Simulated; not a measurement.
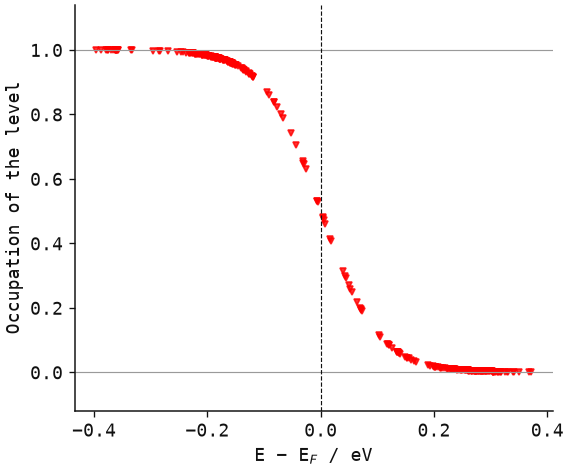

Occupations of the one-electron levels of the k mesh against their energy, from a run on HoBi, space group Pm-3m, 2 atoms in the cell, with the program.

Question: Name the smearing function and its width.

Answer: Fermi-Dirac smearing with a width of 0.05 eV. The occupations stay between 0 and 1 and have long exponential tails; the slope at the Fermi level is 1/(4 × width).

Run time: the run behind this (2 atoms in its input) took 35 s on one thread of Arm Neoverse V2. The host was shared, so the time is rough. The program was a development build.
